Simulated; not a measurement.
**GeNH3 (triplet): one geometry, many settings at a displaced geometry (v2)**

Aim: run GeNH3 (triplet) at one geometry under a spread of methods and options, and see what each costs and gives.

Method: the settings change from run to run; program: unnamed code, Gaussian basis.

27 further runs of the same task are left out: 12 that didn't finish, 15 set aside as unsound or not needed.

### Step 1. The geometry

The geometry is a PBE0/def2-TZVP stationary point (not a proven minimum) with its atoms shifted at random (size 0.100 Å). No spin-orbit coupling is included. The filled d shell of Ge may be among the frozen orbitals whatever the setting's name suggests; the logs give the count.

5 atoms, charge 0, spin multiplicity 3.

Atoms are counted from 1 here; the program's logs count them from 0.

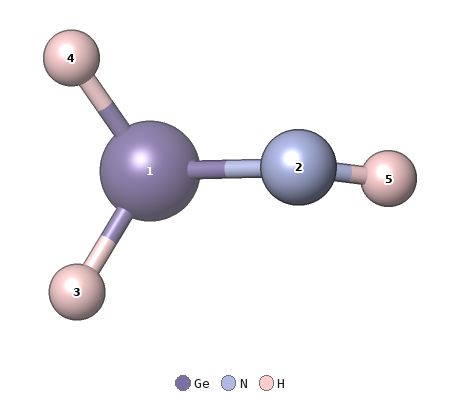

The structure; germanium purple, nitrogen light blue, hydrogen pink; atoms are numbered from 1 in the order of the file.

Coordinates:

```xyz
5

Ge   -0.01989    0.00096    0.30313
N     0.05818    0.00933   -1.53422
H     0.64964   -1.28261    0.80934
H     0.73275    1.18116    0.82755
H    -0.75730   -0.09749   -2.16250
```

### Step 2. BCCD on UHF/6-31G

in.yaml

```yaml
crystal:
  periodic: [false, false, false]
  atoms:
    - {symbol: Ge, position_ang: [-0.019893, 0.000961, 0.303126]}
    - {symbol: N, position_ang: [0.058184, 0.009334, -1.534216]}
    - {symbol: H, position_ang: [0.649637, -1.282610, 0.809335]}
    - {symbol: H, position_ang: [0.732747, 1.181162, 0.827550]}
    - {symbol: H, position_ang: [-0.757299, -0.097492, -2.162501]}
basis:
  gaussian: {orbitals: 6-31G, point_charges: [{charge: -1.00, position_ang: [4.997, 0.578, -0.084]}]}
magnetization: {spin_polarized: true, initial_magnetization: 2}
correlation: {method: bccd, electrons: outside_noble_gas}
scf: {omitted_lower_state_checks: [cluster_reference]}
```

Launch:

```bash
dft run in.yaml --threads 1 --pin off --events-out ev --progress --plain --max-ram 2393MiB
```

What it wrote, shortened:

```text
Functional definition: HF
  name "HF"
  cite "Fock, Z. Phys. 61, 126 (1930) doi:10.1007/BF01340294"
  parent pbe
[...]
479 factors; integrals over basis functions are off by at most 4.5e-4 eV
[...]
mean field -57990.21472008 eV, -2131.1010837838 hartree, gradient 7.6e-6 eV, S^2 2.019175; 3 other end points of the search recorded, 0 dependent functions left out
15 core orbitals not correlated: weight in the atoms' cores, before any rotation towards them, 0.993 or more for the frozen orbitals, at most 0.004 for the correlated occupied ones
reference -57990.21472008 eV, -2131.1010837838 hartree; 7, 5 occupied and 22, 24 virtual orbitals, 479 factors
second order -3.53078097 eV of doubles, -0.00000000 eV of singles
cycle   1  -3.96219639 eV  change   -4.3e-1 eV  update   7.0e-2
[...]
cycle  15  -4.23365122 eV  change    4.1e-6 eV  update   4.8e-6
Total energy: -57994.44837130 eV, -2131.2566675963 hartree
Checks for a lower state left out: cluster_reference
```

Wall time 1.1 s (1 thread of Arm Neoverse V2, shared host).

From the report: ⟨S²⟩ of the determinant 2.019 (pure triplet: 2.00); correlation -4.2337 eV; largest double amplitude 0.04.

### Step 3. CCSD on UHF/6-31G

Changes to in.yaml since step 2:

```diff
@@ -9,5 +9,5 @@
 basis:
-  gaussian: {orbitals: 6-31G, point_charges: [{charge: -1.00, position_ang: [4.997, 0.578, -0.084]}]}
+  gaussian: {orbitals: 6-31G}
 magnetization: {spin_polarized: true, initial_magnetization: 2}
-correlation: {method: bccd, electrons: outside_noble_gas}
-scf: {omitted_lower_state_checks: [cluster_reference]}
+correlation: {method: ccsd, electrons: valence}
+scf: {lower_state_search: off}
```

Same command.

What it wrote, shortened:

```text
Functional definition: HF
  name "HF"
  cite "Fock, Z. Phys. 61, 126 (1930) doi:10.1007/BF01340294"
  parent pbe
[...]
479 factors; integrals over basis functions are off by at most 4.5e-4 eV
[...]
mean field -57990.33975552 eV, -2131.1056787512 hartree, gradient 7.5e-6 eV, S^2 2.018227; 0 other end points of the search recorded, 0 dependent functions left out
10 core orbitals not correlated: weight in the atoms' cores, before any rotation towards them, 1.000 or more for the frozen orbitals, at most 0.000 for the correlated occupied ones
reference -57990.33975552 eV, -2131.1056787512 hartree; 12, 10 occupied and 22, 24 virtual orbitals, 479 factors
second order -7.81386596 eV of doubles, -0.00000000 eV of singles
cycle   1  -7.78246469 eV  change    3.1e-2 eV  update   7.4e-2
[...]
cycle  13  -8.16090668 eV  change   -4.0e-7 eV  update   2.2e-5
Total energy: -57998.50066220 eV, -2131.4055865401 hartree
Checks for a lower state left out: stability, starts, cluster_reference, orbital_swaps, neighbouring_geometries, increment
```

Wall time 1.1 s (1 thread of Arm Neoverse V2, shared host).

From the report: ⟨S²⟩ of the determinant 2.018 (pure triplet: 2.00); correlation -8.1609 eV; T1 0.016; largest double amplitude 0.04.

### Step 4. BCCD(T) on ROHF/cc-pVDZ

Changes to in.yaml since step 3:

```diff
@@ -9,5 +9,4 @@
 basis:
-  gaussian: {orbitals: 6-31G}
-magnetization: {spin_polarized: true, initial_magnetization: 2}
-correlation: {method: ccsd, electrons: valence}
-scf: {lower_state_search: off}
+  gaussian: {orbitals: cc-pVDZ, point_charges: [{charge: 0.50, position_ang: [4.641, -0.415, 0.131]}]}
+magnetization: {spin_polarized: false, initial_magnetization: 2}
+correlation: {method: bccd_t, electrons: outside_noble_gas}
```

Same command.

What it wrote, shortened:

```text
Functional definition: HF
  name "HF"
  cite "Fock, Z. Phys. 61, 126 (1930) doi:10.1007/BF01340294"
  parent pbe
[...]
593 factors; integrals over basis functions are off by at most 1.0e-3 eV
[...]
mean field -57999.60741607 eV, -2131.4462589947 hartree, gradient 2.5e-6 eV, S^2 2.000000; 4 other end points of the search recorded, 0 dependent functions left out
determinant -57999.60741607 eV, -2131.4462589947 hartree, with singles and doubles -58006.60940420 eV, -2131.7035773121 hartree
determinant -57998.33517751 eV, -2131.3995050898 hartree, with singles and doubles -58005.17035758 eV, -2131.6506933243 hartree
15 core orbitals not correlated: weight in the atoms' cores, before any rotation towards them, 0.997 or more for the frozen orbitals, at most 0.002 for the correlated occupied ones
reference -57999.60741607 eV, -2131.4462589947 hartree; 7, 5 occupied and 34, 36 virtual orbitals, 593 factors
second order -5.95453317 eV of doubles, -0.10433290 eV of singles
cycle   1  -6.99359250 eV  change    8.4e-3 eV  update   9.6e-3
[...]
cycle  12  -6.99289850 eV  change    2.1e-6 eV  update   7.4e-6
perturbative correction -0.18066682 eV, -0.0066393833 hartree
Total energy: -58006.78098140 eV, -2131.7098826580 hartree
```

Wall time 3.3 s (1 thread of Arm Neoverse V2, shared host).

From the report: correlation -7.1736 eV; largest double amplitude 0.03.

### Step 5. NEVPT2(6,5)/6-31G

Changes to in.yaml since step 4:

```diff
@@ -9,4 +9,6 @@
 basis:
-  gaussian: {orbitals: cc-pVDZ, point_charges: [{charge: 0.50, position_ang: [4.641, -0.415, 0.131]}]}
+  gaussian: {orbitals: 6-31G, point_charges: [{charge: 1.00, position_ang: [3.918, 0.171, 0.938]}]}
 magnetization: {spin_polarized: false, initial_magnetization: 2}
-correlation: {method: bccd_t, electrons: outside_noble_gas}
+correlation: {method: sc_nevpt2, electrons: outside_noble_gas, active_space: {window: {electrons: 6, orbitals: 5}, states: [{multiplicity: 3, weights: [1, 1, 1, 1]}, {multiplicity: 5, weights: [1]}]}}
+scf: {lower_state_search: full}
+output: {forces: true}
```

Same command.

What it wrote, shortened:

```text
Functional definition: HF
  name "HF"
  cite "Fock, Z. Phys. 61, 126 (1930) doi:10.1007/BF01340294"
  parent pbe
[...]
844 factors; integrals over basis functions are off by at most 6.6e-8 eV
[...]
mean field -57990.45118877 eV, -2131.1097738476 hartree, gradient 3.0e-6 eV, S^2 2.000000; 8 other end points of the search recorded, 0 dependent functions left out
reference -57990.45118877 eV, -2131.1097738476 hartree; 22, 20 occupied and 22, 24 virtual orbitals, 844 factors
state -57990.52829501 eV, -2131.1126074496 hartree
state -57988.94946049 eV, -2131.0545863512 hartree
state -57986.39613194 eV, -2130.9607532579 hartree
state -57985.68786155 eV, -2130.9347248012 hartree
state -57990.52829501 eV, -2131.1126074496 hartree; corrected -57994.07929817 eV, -2131.2431044090 hartree
state -57988.94946049 eV, -2131.0545863512 hartree; corrected -57992.68673047 eV, -2131.1919284898 hartree
state -57986.39613194 eV, -2130.9607532579 hartree; corrected -57989.72699264 eV, -2131.0831601310 hartree
state -57985.68786155 eV, -2130.9347248012 hartree; corrected -57989.30364042 eV, -2131.0676022236 hartree
state -57984.80442542 eV, -2130.9022591221 hartree
state -57984.80442542 eV, -2130.9022591221 hartree; corrected -57987.85388694 eV, -2131.0143247659 hartree
[...]
Total energy: -57990.73010973 eV, -2131.1200240039 hartree
Atom 0 at    -0.019893     0.000961     0.303126 Å, force    -0.632108    -0.509600     3.036707 eV/Å
Atom 1 at     0.058184     0.009334    -1.534216 Å, force    -0.431608    -0.118722    -2.774944 eV/Å
Atom 2 at     0.649637    -1.282610     0.809335 Å, force     0.247648    -0.428094     0.074912 eV/Å
Atom 3 at     0.732747     1.181162     0.827550 Å, force     0.665166     0.995454     0.368308 eV/Å
Atom 4 at    -0.757299    -0.097492    -2.162501 Å, force     0.297540     0.060762    -0.664328 eV/Å
Dipole moment:    -0.411939    -0.039345    -0.352100 e Å
```

Run time: 4.3 s. Hardware: 1 thread of Arm Neoverse V2, shared host.

From the report: 100 determinants; active occupations (of the averaged states) 1.98, 1.36, 1.20, 1.03, 0.42.

### Step 6. MP2 on UHF/cc-pVDZ

in.yaml

```yaml
crystal:
  periodic: [false, false, false]
  atoms:
    - {symbol: Ge, position_ang: [-0.019893, 0.000961, 0.303126]}
    - {symbol: N, position_ang: [0.058184, 0.009334, -1.534216]}
    - {symbol: H, position_ang: [0.649637, -1.282610, 0.809335]}
    - {symbol: H, position_ang: [0.732747, 1.181162, 0.827550]}
    - {symbol: H, position_ang: [-0.757299, -0.097492, -2.162501]}
basis:
  gaussian: {orbitals: cc-pVDZ, point_charges: [{charge: 0.50, position_ang: [5.702, -0.986, 0.073]}]}
magnetization: {spin_polarized: true, initial_magnetization: 2}
correlation: {method: mp2, electrons: outside_noble_gas}
```

The command is unchanged.

What it wrote:

```text
Functional definition: HF
  name "HF"
  cite "Fock, Z. Phys. 61, 126 (1930) doi:10.1007/BF01340294"
  parent pbe
  exchange = exact_x
  correlation = 0
593 factors; integrals over basis functions are off by at most 1.0e-3 eV
mean field evaluation 1: about -57997.7577 eV, gradient 1.5e1 eV
mean field evaluation 2: about -57997.7607 eV, gradient 1.5e1 eV
mean field evaluation 4: about -57999.6650 eV, gradient 2.5e0 eV
mean field evaluation 8: about -57999.7661 eV, gradient 9.1e-3 eV
mean field evaluation 16: about -57999.7588 eV, gradient 4.9e-1 eV
mean field -57999.76613627 eV, -2131.4520918545 hartree, gradient 2.0e-6 eV, S^2 2.019503; 3 other end points of the search recorded, 0 dependent functions left out
15 core orbitals not correlated: weight in the atoms' cores, before any rotation towards them, 0.997 or more for the frozen orbitals, at most 0.002 for the correlated occupied ones
reference -57999.76613627 eV, -2131.4520918545 hartree; 7, 5 occupied and 34, 36 virtual orbitals, 593 factors
second order -5.88010580 eV of doubles, -0.00000000 eV of singles
Total energy: -58005.64624207 eV, -2131.6681817569 hartree
```

Wall time 0.93 s (1 thread of Arm Neoverse V2, shared host).

From the report: ⟨S²⟩ of the determinant 2.020 (pure triplet: 2.00).

### Step 7. BCCD(T)/STO-3G

Changes to in.yaml since step 6:

```diff
@@ -9,4 +9,6 @@
 basis:
-  gaussian: {orbitals: cc-pVDZ, point_charges: [{charge: 0.50, position_ang: [5.702, -0.986, 0.073]}]}
+  gaussian: {orbitals: STO-3G}
 magnetization: {spin_polarized: true, initial_magnetization: 2}
-correlation: {method: mp2, electrons: outside_noble_gas}
+hamiltonian: {xc: {name: PBE0}}
+correlation: {method: bccd_t, electrons: valence, diis_vectors: 2}
+output: {forces: true}
```

Launched as before.

What it wrote, shortened:

```text
Functional definition: PBE0
  name "PBE0"
  cite "Adamo & Barone, J. Chem. Phys. 110, 6158 (1999) doi:10.1063/1.478522"
  cite "Perdew, Burke & Ernzerhof, Phys. Rev. Lett. 77, 3865 (1996) doi:10.1103/PhysRevLett.77.3865"
  parent pbe
[...]
284 factors; integrals over basis functions are off by at most 2.7e-5 eV
[...]
mean field -57374.96057762 eV, -2108.4909110823 hartree, gradient 2.2e-6 eV, S^2 2.004990; 1 other end points of the search recorded, 0 dependent functions left out
10 core orbitals not correlated: weight in the atoms' cores, before any rotation towards them, 1.000 or more for the frozen orbitals, at most 0.000 for the correlated occupied ones
reference -57337.56084952 eV, -2107.1164964253 hartree; 12, 10 occupied and 4, 6 virtual orbitals, 284 factors
second order -2.11745588 eV of doubles, -0.71123507 eV of singles
cycle   1  -3.15069561 eV  change   -3.4e-1 eV  update   6.7e-2
[...]
cycle  25  -3.40608835 eV  change    4.0e-8 eV  update   7.0e-7
perturbative correction -0.04234600 eV, -0.0015561868 hartree
[...]
Total energy: -57341.00928387 eV, -2107.2432240501 hartree
Atom 0 at    -0.019893     0.000961     0.303126 Å, force    -0.388918    -0.503499     0.513318 eV/Å
Atom 1 at     0.058184     0.009334    -1.534216 Å, force     2.917720     0.190533     1.045169 eV/Å
Atom 2 at     0.649637    -1.282610     0.809335 Å, force    -0.276669     1.105489    -0.640232 eV/Å
Atom 3 at     0.732747     1.181162     0.827550 Å, force    -0.154418    -0.627908    -0.496470 eV/Å
Atom 4 at    -0.757299    -0.097492    -2.162501 Å, force    -2.097715    -0.164616    -0.421785 eV/Å
Dipole moment:    -0.255822    -0.015225     0.020788 e Å
```

It took 3.7 s on 1 thread of Arm Neoverse V2, shared host.

From the report: ⟨S²⟩ of the determinant 2.005 (pure triplet: 2.00); correlation -3.4484 eV; largest double amplitude 0.05.

### Step 8. CASSCF(2,5)/6-31G*

Changes to in.yaml since step 7:

```diff
@@ -9,6 +9,5 @@
 basis:
-  gaussian: {orbitals: STO-3G}
-magnetization: {spin_polarized: true, initial_magnetization: 2}
-hamiltonian: {xc: {name: PBE0}}
-correlation: {method: bccd_t, electrons: valence, diis_vectors: 2}
-output: {forces: true}
+  gaussian: {orbitals: "6-31G*"}
+magnetization: {spin_polarized: false, initial_magnetization: 2}
+correlation: {active_space: {window: {electrons: 2, orbitals: 5}}}
+scf: {lower_state_search: light}
```

Same command.

What it wrote:

```text
Functional definition: HF
  name "HF"
  cite "Fock, Z. Phys. 61, 126 (1930) doi:10.1007/BF01340294"
  parent pbe
  exchange = exact_x
  correlation = 0
542 factors; integrals over basis functions are off by at most 6.4e-4 eV
mean field evaluation 1: about -57989.7989 eV, gradient 2.1e1 eV
mean field evaluation 2: about -57989.8144 eV, gradient 2.1e1 eV
mean field evaluation 4: about -57992.1987 eV, gradient 3.0e0 eV
mean field evaluation 8: about -57992.2700 eV, gradient 1.5e-1 eV
mean field evaluation 16: about -57992.1529 eV, gradient 2.4e0 eV
mean field -57992.27062544 eV, -2131.1766369121 hartree, gradient 2.2e-6 eV, S^2 2.000000; 3 other end points of the search recorded, 0 dependent functions left out
reference -57992.27062544 eV, -2131.1766369121 hartree; 22, 20 occupied and 34, 36 virtual orbitals, 542 factors
state -57992.29668583 eV, -2131.1775946136 hartree
Total energy: -57992.29668583 eV, -2131.1775946136 hartree
```

Wall time 2.6 s (1 thread of Arm Neoverse V2, shared host).

From the report: 25 determinants; active occupations 1.00, 1.00, 0.00, 0.00, 0.00.

### Step 9. CCSD(T) on UHF/cc-pVDZ

Changes to in.yaml since step 8:

```diff
@@ -9,5 +9,4 @@
 basis:
-  gaussian: {orbitals: "6-31G*"}
-magnetization: {spin_polarized: false, initial_magnetization: 2}
-correlation: {active_space: {window: {electrons: 2, orbitals: 5}}}
-scf: {lower_state_search: light}
+  gaussian: {orbitals: cc-pVDZ, fitting: {mean_field: def2-universal-jkfit}}
+magnetization: {spin_polarized: true, initial_magnetization: 2}
+correlation: {method: ccsd_t, electrons: valence}
```

Same command.

What it wrote, shortened:

```text
Functional definition: HF
  name "HF"
  cite "Fock, Z. Phys. 61, 126 (1930) doi:10.1007/BF01340294"
  parent pbe
[...]
397 factors; integrals over basis functions are off by at most 3.6e-1 eV
[...]
mean field -57999.70809580 eV, -2131.4499589064 hartree, gradient 2.7e-6 eV, S^2 2.019609; 4 other end points of the search recorded, 0 dependent functions left out
determinant -57999.70809580 eV, -2131.4499589064 hartree, with singles and doubles -58007.06229448 eV, -2131.7202207231 hartree
determinant -57998.40989755 eV, -2131.4022510009 hartree, with singles and doubles -58005.63889342 eV, -2131.6679116988 hartree
10 core orbitals not correlated: weight in the atoms' cores, before any rotation towards them, 1.000 or more for the frozen orbitals, at most 0.000 for the correlated occupied ones
reference -57999.70809580 eV, -2131.4499589064 hartree; 12, 10 occupied and 34, 36 virtual orbitals, 397 factors
second order -6.40872492 eV of doubles, -0.00000000 eV of singles
cycle   1  -7.35420371 eV  change   -5.0e-6 eV  update   1.4e-3
[...]
cycle   9  -7.35501023 eV  change   -8.3e-6 eV  update   1.2e-5
perturbative correction -0.19741843 eV, -0.0072549935 hartree
Total energy: -58007.26052446 eV, -2131.7275055406 hartree
```

Wall time 4.1 s (1 thread of Arm Neoverse V2, shared host).

From the report: ⟨S²⟩ of the determinant 2.020 (pure triplet: 2.00); correlation -7.5524 eV; T1 0.016; largest double amplitude 0.03.

### Step 10. CCSD(T) on ROHF/cc-pVDZ

Changes to in.yaml since step 9:

```diff
@@ -9,4 +9,5 @@
 basis:
-  gaussian: {orbitals: cc-pVDZ, fitting: {mean_field: def2-universal-jkfit}}
-magnetization: {spin_polarized: true, initial_magnetization: 2}
-correlation: {method: ccsd_t, electrons: valence}
+  gaussian: {orbitals: cc-pVDZ}
+magnetization: {spin_polarized: false, initial_magnetization: 2}
+correlation: {method: ccsd_t, electrons: outside_noble_gas}
+scf: {lower_state_search: light}
```

Same command.

What it wrote, shortened:

```text
Functional definition: HF
  name "HF"
  cite "Fock, Z. Phys. 61, 126 (1930) doi:10.1007/BF01340294"
  parent pbe
[...]
593 factors; integrals over basis functions are off by at most 1.0e-3 eV
[...]
mean field -57999.52641287 eV, -2131.4432821819 hartree, gradient 3.5e-6 eV, S^2 2.000000; 4 other end points of the search recorded, 0 dependent functions left out
[...]
determinant -57999.52641287 eV, -2131.4432821819 hartree, with singles and doubles -58006.53193205 eV, -2131.7007302633 hartree
determinant -57998.28599692 eV, -2131.3976977366 hartree, with singles and doubles -58005.12389738 eV, -2131.6489859434 hartree
15 core orbitals not correlated: weight in the atoms' cores, before any rotation towards them, 0.997 or more for the frozen orbitals, at most 0.002 for the correlated occupied ones
reference -57999.52641287 eV, -2131.4432821819 hartree; 7, 5 occupied and 34, 36 virtual orbitals, 593 factors
second order -5.95656217 eV of doubles, -0.10397722 eV of singles
cycle   1  -7.00579234 eV  change   -2.7e-4 eV  update   1.5e-3
[...]
cycle  10  -7.00673395 eV  change   -7.1e-7 eV  update   4.3e-6
perturbative correction -0.17014585 eV, -0.0062527447 hartree
Total energy: -58006.70329267 eV, -2131.7070276501 hartree
```

Wall time 3 s (1 thread of Arm Neoverse V2, shared host).

From the report: correlation -7.1769 eV; T1 0.028; largest double amplitude 0.03.

### Step 11. The runs in one table

Where basis and cores are those of an earlier UCCSDT(Q)/cc-pVDZ run (-58006.7489 eV), and the state is the same kind, the miss against it is given.

```tsv
level	correlated	functions	energy (eV)	from UCCSDT(Q) (meV)	time
BCCD on UHF/6-31G (beside a point charge)	outside noble gas	44	-57994.4484		1.1 s
CCSD on UHF/6-31G	valence	44	-57998.5007		1.1 s
BCCD(T) on ROHF/cc-pVDZ (beside a point charge)	outside noble gas	56	-58006.7810		3.3 s
NEVPT2(6,5)/6-31G (mean of several states, beside a point charge)	outside noble gas	44	-57990.7301		4.3 s
MP2 on UHF/cc-pVDZ (beside a point charge)	outside noble gas	56	-58005.6462		0.93 s
BCCD(T)/STO-3G (on PBE0 orbitals)	valence	26	-57341.0093		3.7 s
CASSCF(2,5)/6-31G*		56	-57992.2967		2.6 s
CCSD(T) on UHF/cc-pVDZ	valence	56	-58007.2605		4.1 s
CCSD(T) on ROHF/cc-pVDZ	outside noble gas	56	-58006.7033	45.6	3 s
```

### Step 12. Outcome

| quantity | value |
| --- | --- |
| runs | 9 |
| quickest | MP2 on UHF/cc-pVDZ (beside a point charge), 0.93 s |
| slowest | NEVPT2(6,5)/6-31G (mean of several states, beside a point charge), 4.3 s |

What this shows: Total energies in different bases, with other cores or another treatment of relativity can't be set against each other. NEVPT2(6,5)/6-31G (mean of several states, beside a point charge) took 5 times as long as MP2 on UHF/cc-pVDZ (beside a point charge); the jobs differ in more than the method.
